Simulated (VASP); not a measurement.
# Electronic density of states of NaNiO₂, spin by spin

NaNiO₂ in the monoclinic space group C2/m, a = 5.326 Å, b = 2.828 Å, c = 5.539 Å and β = 110.8°. An r²SCAN calculation by VASP (16 × 16 × 8 k-points). The cell was relaxed with r²SCAN. Zero is the top of the valence band. The minority spin is drawn to the left.

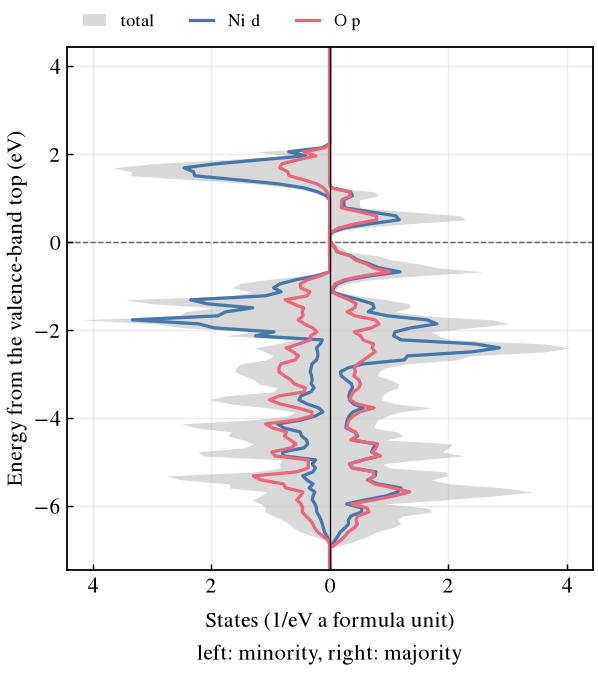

The two spins differ by 1.00 electrons a formula unit: a spin moment of 1.00 μB. There is a gap of 0.16 eV between the highest filled and the lowest empty state of either spin. Centres of the Ni d states: −2.8 eV for the majority spin and −1.6 eV for the minority spin, so exchange splits them by 1.2 eV. Without a Hubbard U, r²SCAN as a rule gives much too small a gap for compounds whose d electrons are localised. Of the few simple magnetic orders tried, parallel moments have the lowest energy. That alone doesn't make NaNiO₂ a ferromagnet, since spirals and orders with longer periods weren't among them. The curves by orbital count only what lies inside spheres round the atoms.

Cost of the run (VASP, SCF and DOS, r2SCAN, spin-polarised, NaNiO2, 4 atoms, k-mesh 16×16×8, cutoff 520 eV): 11 min of wall time on 8 MPI ranks of AMD EPYC 9R14 (Zen 4), shared host.
